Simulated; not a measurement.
# Density of states of 1T-TaSe₂ bilayer

1T-TaSe₂ bilayer; a = 3.510 Å in the plane. An LDA calculation by the program (a plane-wave cutoff of 420 eV and 12 × 12 × 1 k-points). The curves are smoothed (Gaussian, σ = 0.12 eV). Zero is the Fermi level.

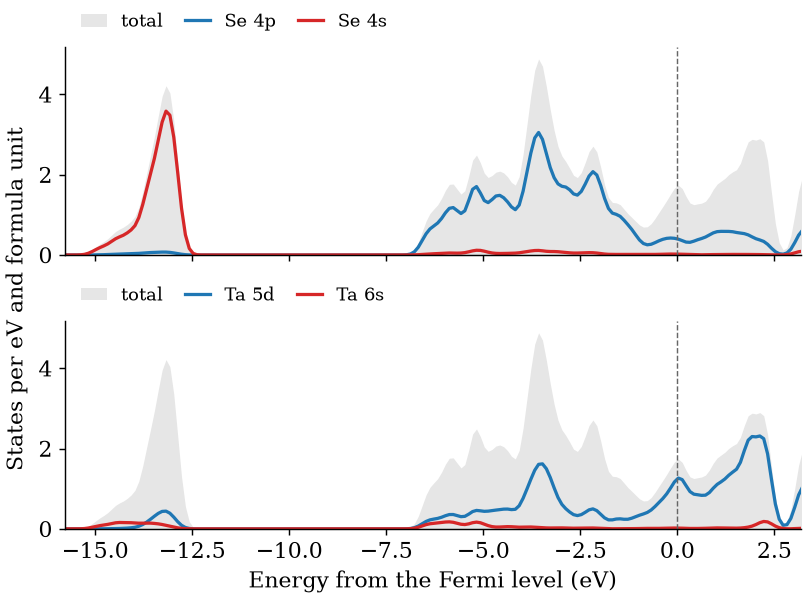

At the Fermi level the density of states is 1.8 states per eV and formula unit, mostly Ta 5d (72 %) with Se 4p (23 %). From the Fermi level filled states run without a break down to −6.8 eV; the lowest 1 eV of this range is mainly Se 4p (64 %) with Ta 5d (21 %) and Ta 6s (11 %). The tallest filled peak in the plot stands near −3.6 eV and is mostly Se 4p (62 %) with Ta 5d (33 %).

The run has no spin–orbit coupling, which matters for Ta. The real material distorts into a charge-density wave below some temperature, which this small cell can't hold.

Measured cost: 12 s on 4 threads of Arm Neoverse V2, shared host (SCF, states at listed k-points, fields at the nuclei and DOS, LDA, TaSe2, 6 atoms, k-mesh 12×12×1, cutoff 420 eV).
